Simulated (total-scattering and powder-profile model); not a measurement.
# Peak width and particle size: EuAs₃

EuAs₃ (space group C2/m, No. 12), with a = 9.393 Å, b = 7.640 Å, c = 5.763 Å and β = 112.1° (computed by DFT). The scattering of neutrons by spheres cut from this crystal, 1.6, 2.4 and 3.6 nm across, was summed over all pairs of atoms (Debye's formula). The particles keep the crystal's positions; real surfaces would relax.

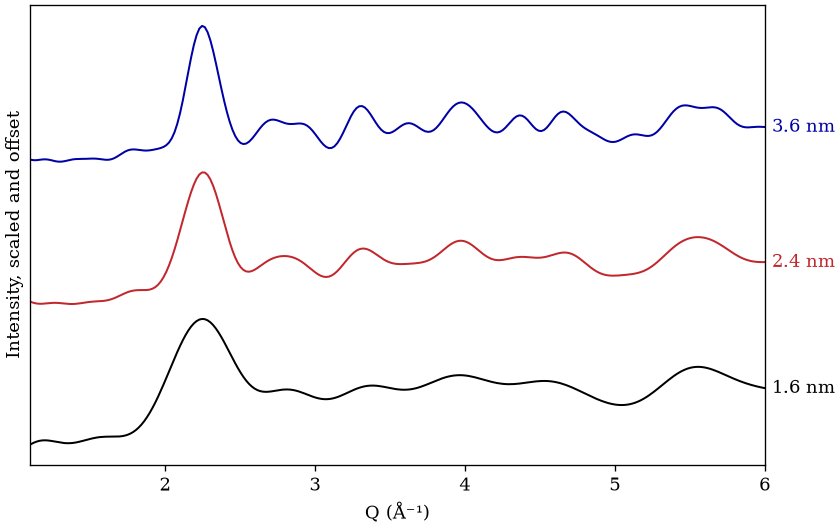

The strongest peak of the largest particle stands at 2.25 Å⁻¹. Its width at half height, counted from the valleys beside it, shrinks from 0.44 Å⁻¹ at 1.6 nm to 0.24 Å⁻¹ at 3.6 nm. A sphere of diameter D gives peaks about 7/D wide, 0.19 Å⁻¹ for 3.6 nm. The smallest particle has only 84 atoms, the largest 1033. With so few, the lines of the crystal become broad humps.
